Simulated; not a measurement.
## Single-point calculation of Al₆Ru₃Si

System: Al₆Ru₃Si (slab, 10 atoms in the cell).
Method: DFT PBE+D3(BJ), scalar-relativistic, plane waves, PAW, PAW set soft_1, no spin polarisation.

The structure derives from a Materials Project entry. Figures and captions count atoms from 1; the log counts them from 0 in places.

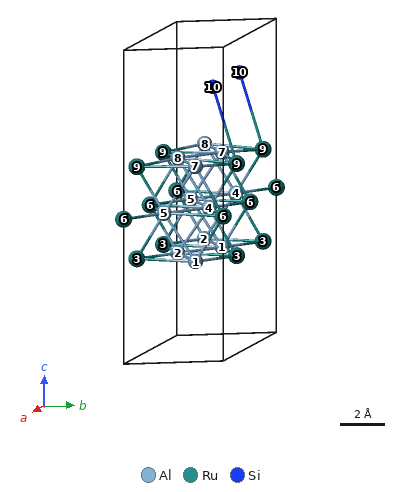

Fig. 1: The structure (ball-and-stick view of the 2 × 1 repeat of the cell, with the vacuum cut short, seen slightly off an axis; atoms are numbered from 1 in the order of the input). An atom can appear more than once, as a periodic image.

## Input file
```yaml
crystal:
  lattice:
    - [4.408400759, 0.0, 0.0]
    - [-2.2042003795, 4.187377463, 0.0]
    - [0.0, 0.0, 21.7771310464]
  atoms:
    - { symbol: Al, position: [0.8399515956, 0.6799031913, 0.1836789241] }
    - { symbol: Al, position: [0.1600484044, 0.3200968087, 0.1836789241] }
    - { symbol: Ru, position: [0.5, 0.0, 0.1836789241] }
    - { symbol: Al, position: [0.3415792432, 0.6832293821, 0.2848992174] }
    - { symbol: Al, position: [0.6584207568, 0.3167706179, 0.2848992174] }
    - { symbol: Ru, position: [0.0, 0.0, 0.284654888] }
    - { symbol: Al, position: [0.8389338717, 0.677622849, 0.3892675775] }
    - { symbol: Al, position: [0.1610661283, 0.322377151, 0.3892675775] }
    - { symbol: Ru, position: [0.5, 0.0, 0.382775053] }
    - { symbol: Si, position: [1.1722672051, 0.677622849, 0.5408026898] }
basis:
  ecutwfc: 420
kpoints:
  mp_grid: { grid: [7, 7, 1] }
hamiltonian:
  xc: pbe
  pseudopotentials: { kind: paw, paw: { folder: soft_1 } }
  dispersion: d3bj
scf:
  occupations: { method: gaussian, width: 0.1 }
output:
  forces: true
  eigenvalues: true
efield:
  axis: 3
  dipole_correction: true
  ramp_width: 0.04
```

Hardware: 1 thread of Intel Xeon (Granite Rapids), 32 GiB of memory available, shared host.

Launched with:
```bash
dft run input.yaml --threads 1 --pin off --max-ram 3072MiB --backend cpu --events-out ev --progress --plain --runs-dir out
```

## The program's output
```
Engine: dft, x86_64-unknown-linux-gnu
Pseudopotentials: kind: paw
Pseudopotential: Al, paw, valence charge 3, recommended cutoff 420 eV (normal), [file]
Pseudopotential: Ru, paw, valence charge 16, recommended cutoff 420 eV (normal), [file]
Pseudopotential: Si, paw, valence charge 4, recommended cutoff 420 eV (normal), [file]
Functional definition: PBE
  parameter kappa = 0.804
  parameter beta = 0.06672455060314922
  exchange = pbe_x(kappa = kappa, mu = beta*pi^2/3)
  correlation = pbe_c(beta = beta)
Crystal: 10 atoms, lattice volume = 401.998 Å³
Basis set: ecut = 420 eV, 7831 PW (Γ), exchange–correlation on 60×64×300 points (8 copies of the dense FFT grid, shifted against one another)
Bands: 45, of which v1, the nominal top of the filled ones, is band 35 counted from 1 (34 counted from 0)
Symmetry: 1 space group operations
Space group: P1 (ITA 1), of the structure as read, at distance tolerance 7.4e-5 Å
k-points: 25 of 49 (time reversal used)
Non-local potential: Al, projectors of the file, l = 0: 2, l = 1: 2, l = 2: 1
Non-local potential: Ru, projectors of the file, l = 0: 3, l = 1: 2, l = 2: 2, l = 3: 1
Non-local potential: Si, projectors of the file, l = 0: 2, l = 1: 2, l = 2: 1
PAW form: soft (Blöchl's): semilocal exchange-correlation on the pseudo side does not see the compensation charge
PAW one-centre angular grid: Al, 110 points (default); XC on 64 Gauss nodes
PAW one-centre angular grid: Ru, 590 points (default); XC on 64 Gauss nodes
PAW one-centre angular grid: Si, 110 points (default); XC on 64 Gauss nodes
Initial density: superposition of atomic densities (neutral atoms: chi_scale 0, normalization atom)
Initial wavefunctions: pseudopotential atomic-orbital guess
Functional: x = pbe(κ = 0.804, μ = 0.2195149727645171), c = pbe(β = 0.06672455060314922)
SCF iter   1: F=—  HF=-21505.620493 eV  |F-HF|=—  |Δ(HF+E_count)|=         —  Δρ=4.07e-2  dr2=6.32e1  ethr=3.10e-3  p=-0.000 e·Å  D=-2.00e-8 V/Å  ΔV_dip=0.00 eV  dr2_dipole=1.62e1  V_vac-E_F(+/−)=6.70/6.70 eV  ⟨swp⟩=10.0  Hψ=5875  notcnv=0
efield: sawtooth ramp at fractional position 0.8422 (placed from the atoms, in the widest stretch of the axis that holds none; the zero of the levels goes with the place), width 0.0400; the density the first Hamiltonian is built on has a dipole p = -0.000 e·Å; the dipole correction subtracts the counter field D = -2.00e-8 V/Å, which shifts the + side's vacuum level by +0.00 eV against the − side's; the planar-averaged density in the ramp window peaks in size at 2.5e-7 e/Å³
preconditioner: auto → LDOS  [metal: Δε(μ)=0.031 eV  Ē_g=6.018 eV  σ=0.100 eV  W_gap=0.17  n_scr=68 (ndim 8)  ℏωp=12.6 eV  f_vac=0.467  D(μ)=5.37/eV (n_scr^D=16)  β→1.0]
SCF iter   2: F=—  HF=-21562.019401 eV  |F-HF|=—  |Δ(HF+E_count)|=    5.64e1  Δρ=1.29e-1  dr2=2.67e3  ethr=3.10e-3  p=1.198 e·Å  D=5.39e-1 V/Å  ΔV_dip=-11.74 eV  dr2_dipole=2.45e3  V_vac-E_F(+/−)=-4.99/6.76 eV  ⟨swp⟩=22.1  Hψ=14879  notcnv=0  defer=100  recentre
SCF iter   3: F=—  HF=-21502.629878 eV  |F-HF|=—  |Δ(HF+E_count)|=    5.94e1  Δρ=2.91e-2  dr2=4.53e1  ethr=3.10e-3  p=0.027 e·Å  D=1.19e-2 V/Å  ΔV_dip=-0.26 eV  dr2_dipole=1.39e1  V_vac-E_F(+/−)=6.18/6.42 eV  ⟨swp⟩=14.2  Hψ=9984  notcnv=0  defer=40
SCF iter   4: F=—  HF=-21500.162596 eV  |F-HF|=—  |Δ(HF+E_count)|=    2.47e0  Δρ=2.03e-2  dr2=8.59e0  ethr=3.10e-3  p=-0.241 e·Å  D=-1.08e-1 V/Å  ΔV_dip=2.36 eV  dr2_dipole=1.14e0  V_vac-E_F(+/−)=8.46/6.13 eV  ⟨swp⟩=5.4  Hψ=2341  notcnv=0  defer=63
SCF iter   5: F=—  HF=-21499.608992 eV  |F-HF|=—  |Δ(HF+E_count)|=   5.54e-1  Δρ=1.80e-2  dr2=2.07e1  ethr=3.10e-3  p=-0.185 e·Å  D=-8.33e-2 V/Å  ΔV_dip=1.81 eV  dr2_dipole=1.03e1  V_vac-E_F(+/−)=7.41/5.61 eV  ⟨swp⟩=5.4  Hψ=2419  notcnv=0  defer=50  recentre
SCF iter   6: F=—  HF=-21499.622099 eV  |F-HF|=—  |Δ(HF+E_count)|=   1.31e-2  Δρ=1.50e-2  dr2=1.26e1  ethr=3.10e-3  p=0.073 e·Å  D=3.31e-2 V/Å  ΔV_dip=-0.72 eV  dr2_dipole=5.41e0  V_vac-E_F(+/−)=4.34/5.04 eV  ⟨swp⟩=3.8  Hψ=2118  notcnv=0  defer=56
SCF iter   7: F=—  HF=-21499.400438 eV  |F-HF|=—  |Δ(HF+E_count)|=   2.22e-1  Δρ=1.24e-2  dr2=1.19e1  ethr=3.10e-3  p=0.174 e·Å  D=7.85e-2 V/Å  ΔV_dip=-1.71 eV  dr2_dipole=6.00e0  V_vac-E_F(+/−)=2.79/4.47 eV  ⟨swp⟩=2.8  Hψ=1820  notcnv=0  defer=51
SCF iter   8: F=—  HF=-21499.071339 eV  |F-HF|=—  |Δ(HF+E_count)|=   3.29e-1  Δρ=7.21e-3  dr2=3.41e0  ethr=3.10e-3  p=0.087 e·Å  D=3.93e-2 V/Å  ΔV_dip=-0.86 eV  dr2_dipole=1.70e0  V_vac-E_F(+/−)=3.65/4.50 eV  ⟨swp⟩=1.2  Hψ=1082  notcnv=0  defer=50
SCF iter   9: F=—  HF=-21498.962888 eV  |F-HF|=—  |Δ(HF+E_count)|=   1.08e-1  Δρ=1.68e-3  dr2=1.05e-1  ethr=3.10e-3  p=0.028 e·Å  D=1.28e-2 V/Å  ΔV_dip=-0.28 eV  dr2_dipole=1.81e-2  V_vac-E_F(+/−)=4.24/4.52 eV  ⟨swp⟩=1.1  Hψ=1328  notcnv=0  defer=48
SCF iter  10: F=—  HF=-21498.963525 eV  |F-HF|=—  |Δ(HF+E_count)|=   6.37e-4  Δρ=1.79e-3  dr2=2.83e-1  ethr=1.49e-4  p=0.013 e·Å  D=5.68e-3 V/Å  ΔV_dip=-0.12 eV  dr2_dipole=1.76e-1  V_vac-E_F(+/−)=4.34/4.46 eV  ⟨swp⟩=2.7  Hψ=1712  notcnv=0  defer=51
SCF iter  11: F=—  HF=-21498.957595 eV  |F-HF|=—  |Δ(HF+E_count)|=   5.93e-3  Δρ=4.07e-4  dr2=9.87e-3  ethr=1.49e-4  p=0.016 e·Å  D=7.29e-3 V/Å  ΔV_dip=-0.16 eV  dr2_dipole=5.86e-3  V_vac-E_F(+/−)=4.24/4.39 eV  ⟨swp⟩=1.1  Hψ=1261  notcnv=0  defer=53
SCF iter  12: F=—  HF=-21498.957360 eV  |F-HF|=—  |Δ(HF+E_count)|=   2.35e-4  Δρ=1.89e-4  dr2=7.61e-4  ethr=1.41e-5  p=0.014 e·Å  D=6.39e-3 V/Å  ΔV_dip=-0.14 eV  dr2_dipole=1.74e-4  V_vac-E_F(+/−)=4.26/4.40 eV  ⟨swp⟩=1.3  Hψ=1150  notcnv=0  defer=53
SCF iter  13: F=—  HF=-21498.957415 eV  |F-HF|=—  |Δ(HF+E_count)|=   5.52e-5  Δρ=1.51e-4  dr2=1.75e-4  ethr=1.09e-6  p=0.011 e·Å  D=5.04e-3 V/Å  ΔV_dip=-0.11 eV  dr2_dipole=2.74e-6  V_vac-E_F(+/−)=4.28/4.39 eV  ⟨swp⟩=2.1  Hψ=1602  notcnv=0  defer=53
SCF iter  14: F=—  HF=-21498.957393 eV  |F-HF|=—  |Δ(HF+E_count)|=   2.21e-5  Δρ=4.86e-5  dr2=6.97e-5  ethr=2.50e-7  p=0.011 e·Å  D=4.88e-3 V/Å  ΔV_dip=-0.11 eV  dr2_dipole=3.83e-5  V_vac-E_F(+/−)=4.28/4.39 eV  ⟨swp⟩=2.0  Hψ=1497  notcnv=0  defer=53
SCF iter  15: F=—  HF=-21498.957371 eV  |F-HF|=—  |Δ(HF+E_count)|=   2.19e-5  Δρ=1.64e-5  dr2=7.63e-6  ethr=9.95e-8  p=0.011 e·Å  D=4.81e-3 V/Å  ΔV_dip=-0.10 eV  dr2_dipole=3.88e-6  V_vac-E_F(+/−)=4.28/4.38 eV  ⟨swp⟩=1.4  Hψ=1106  notcnv=0  defer=53
SCF iter  16: F=—  HF=-21498.957371 eV  |F-HF|=—  |Δ(HF+E_count)|=   2.71e-7  Δρ=5.72e-6  dr2=3.97e-7  ethr=1.09e-8  p=0.011 e·Å  D=4.75e-3 V/Å  ΔV_dip=-0.10 eV  dr2_dipole=1.42e-7  V_vac-E_F(+/−)=4.28/4.38 eV  ⟨swp⟩=2.0  Hψ=1561  notcnv=0  defer=53
SCF iter  17: F=-21498.957371 eV  HF=-21498.957371 eV  |F-HF|=1.90e-8  |Δ(HF+E_count)|=   6.98e-8  Δρ=2.27e-6  dr2=5.12e-8  ethr=1.43e-10  p=0.011 e·Å  D=4.73e-3 V/Å  ΔV_dip=-0.10 eV  dr2_dipole=8.53e-10  V_vac-E_F(+/−)=4.28/4.39 eV  ⟨swp⟩=28.3  Hψ=9104  notcnv=0
SCF 1 converged in 17 iterations: F = -21498.957371 eV  dr2 = 5.12e-8
  greatest PAW one-centre occupation: 1.000 electrons in one spin orbital (limit 2), on the Ru atom at site 5 (counted from 0), in its partial waves of l = 0
```

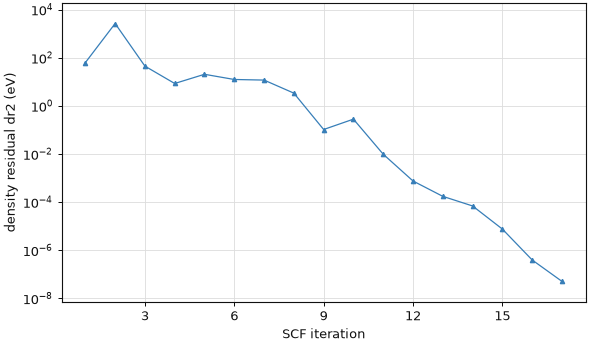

Fig. 2: Convergence of the self-consistent field: density residual dr2 against the SCF iteration. The residual falls unevenly and jumps up by a factor of two or more 3 times on the way down.

```
SCF converged after 17 iterations
Free energy (F): -21498.957371 eV
Harris-Foulkes:  -21498.957371 eV  (|F-HF|=1.90e-8)
Internal energy: -21498.921080 eV  (E = F + TS)
E sigma→0 (E₀):  -21498.939225 eV
Entropy (-TS):   -0.036291 eV (-3.629 meV/atom)
Fermi energy:    1.808994 eV
Dipole field:    D = 0.004700 V/Å  (p = 0.010441 e·Å, saw-weighted, corrected)
Work function:   Φ+ = 4.2825 eV   Φ− = 4.3849 eV
Levels:          The Fermi level and band energies are counted from a zero that moves with the ramp; work functions are not
--- Per-component energies (eV) ---
  E_band       = -1202.869028
  E_kinetic    = 1556.627685
  E_local      = -44615.158620  (includes V_loc(G=0)·N_el)
  E_nonlocal   = 1329.846946
  E_hartree    = 21137.401444
  E_xc         = -788.348331
  E_vxc        = -861.399506  (∫ρ·V_xc dr)
  E_paw        = -13836.812422  (= ΣΔE_a)
  E_vpaw       = -888.050749  (= ΣTr[D̂ρ^β])
  E_aug_tail   = 0.002088  (compensation charges beyond the density's cutoff)
  E_efield     = 0.000025  (sawtooth field / dipole correction)
  E_vefield    = 0.453328  (∫n·V_field dr)
  E_ewald      = 13720.672970
  E_disp       = -3.152864  (pairwise vdW)
  E_smearing   = -0.036291  (= −TS)
  E_closure    = 0.000000  (closes the sum)
  Σ components = -21498.957371   (vs F -21498.957371, Δ=0.00e0)
--- Forces (eV/Å), atoms counted from 1 ---
  atom   1  Al     0.00371485    -0.18112658    -0.27483769
  atom   2  Al    -0.00807627     0.18197695    -0.27146574
  atom   3  Ru    -0.00112958     0.00862035     0.56608507
  atom   4  Al     0.00250777     0.01468503    -0.03546317
  atom   5  Al     0.00513504     0.02171748    -0.02983547
  atom   6  Ru    -0.03625489     0.01737587     0.01938660
  atom   7  Al    -0.03120003     0.03863877     0.44151305
  atom   8  Al     0.04820194    -0.05844478     0.39303958
  atom   9  Ru    -0.00065994    -0.14464940     0.70979626
  atom  10  Si     0.01776212     0.10121067    -1.51825168
  max |Σ_I F_I| component: 3.32e-5 eV/Å
--- Band table (eV; the first three rows and the last of 25) ---
  k-point 0: bands = ["-70.2530", "-70.0268", "-69.9526", "-40.3457", "-40.3212", "-40.2430", "-40.0829", "-40.0755", "-40.0550", "-40.0076", "-39.9906", "-39.9796", "-8.0605", "-6.3391", "-5.1023", "-4.3871", "-2.6390", "-2.4317", "-1.7323", "-1.6960", "-1.2742", "-1.1088", "-1.0693", "-0.7147", "-0.3236", "-0.1097", "0.0326", "0.3116", "0.3913", "0.6253", "1.2335", "1.2932", "1.7583", "2.4657", "2.7017", "2.8810", "3.1257", "3.3207", "3.4480", "4.5957", "4.7136", "4.8266", "5.2032", "5.2715", "5.3275"]
  k-point 1: bands = ["-70.2530", "-70.0268", "-69.9526", "-40.3458", "-40.3212", "-40.2433", "-40.0829", "-40.0757", "-40.0550", "-40.0077", "-39.9907", "-39.9797", "-7.8799", "-6.1769", "-5.0364", "-4.2845", "-3.0965", "-2.3012", "-2.2204", "-1.9194", "-1.3046", "-0.9644", "-0.9374", "-0.4579", "-0.1894", "-0.0993", "0.0609", "0.2951", "0.4763", "0.7202", "1.2264", "1.2765", "1.6865", "2.0123", "2.2838", "2.4533", "2.5592", "2.9214", "3.1104", "4.2865", "4.5439", "4.6592", "5.3049", "5.4190", "5.7957"]
  k-point 2: bands = ["-70.2530", "-70.0268", "-69.9526", "-40.3458", "-40.3212", "-40.2438", "-40.0830", "-40.0762", "-40.0549", "-40.0078", "-39.9912", "-39.9797", "-7.3576", "-5.7194", "-4.8792", "-4.0958", "-4.0429", "-2.9818", "-2.1746", "-1.9259", "-1.3588", "-1.1252", "-0.5910", "-0.3223", "-0.2532", "0.0605", "0.2506", "0.2734", "0.4819", "0.8475", "0.8953", "1.1288", "1.3432", "1.4609", "1.5337", "1.7956", "2.0456", "2.9459", "3.0225", "3.3781", "4.2259", "4.6224", "4.8446", "5.5813", "5.6298"]
  k-point 24: bands = ["-70.2528", "-70.0269", "-69.9527", "-40.3503", "-40.3256", "-40.2427", "-40.0830", "-40.0760", "-40.0536", "-40.0077", "-39.9907", "-39.9780", "-6.5868", "-4.9919", "-4.6902", "-4.5911", "-3.4164", "-3.3848", "-2.0947", "-2.0184", "-1.6242", "-1.3054", "-0.7004", "-0.5724", "-0.5080", "-0.1724", "-0.0127", "0.0803", "0.2044", "0.2922", "0.6552", "0.8185", "1.0493", "1.1759", "1.3628", "1.7735", "2.0910", "2.3912", "2.8672", "3.3624", "3.9555", "4.8539", "5.2540", "5.5441", "5.8358"]
```

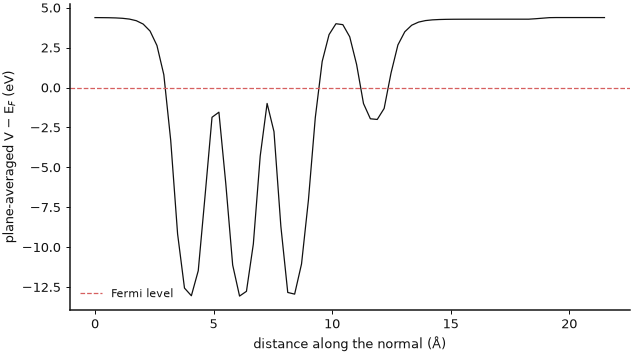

Fig. 3: Plane average of the electrostatic potential energy of an electron across the cell, from the Fermi level. The vacuum level lies 4.28 eV above the Fermi level on the upper side and 4.38 eV on the lower.

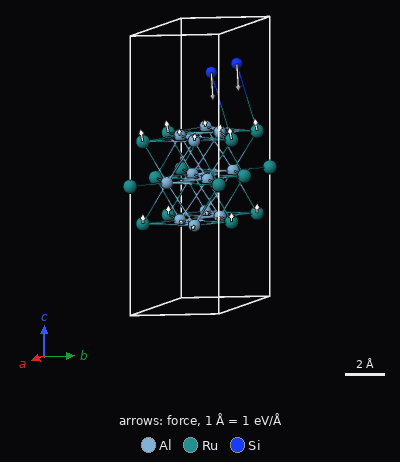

Fig. 4: Forces on the atoms as white arrows (ball-and-stick view of the 2 × 1 repeat of the cell, with the vacuum cut short, seen slightly off an axis); the smallest are left out. The largest act on Si10 (1.52 eV/Å); Ru9 (0.72 eV/Å); Ru3 (0.57 eV/Å). Atoms are counted from 1 in the order of the input and aren't labelled in the picture. The geometry is not a stationary point of this energy.

## Summary

| quantity | value |
| --- | --- |
| outcome | converged |
| electrons treated | 70 |
| free energy | −21498.9574 eV |
| work function, top face | 4.28 eV |
| work function, bottom face | 4.38 eV |
| Fermi energy | 1.809 eV |
| gap on the k-point mesh | none (metallic) |
| work function (upper face) | 4.28 eV |
| largest force (length of the vector) | 1.522 eV/Å |
| wall time | 62 s |
| peak memory | 0.72 GiB |
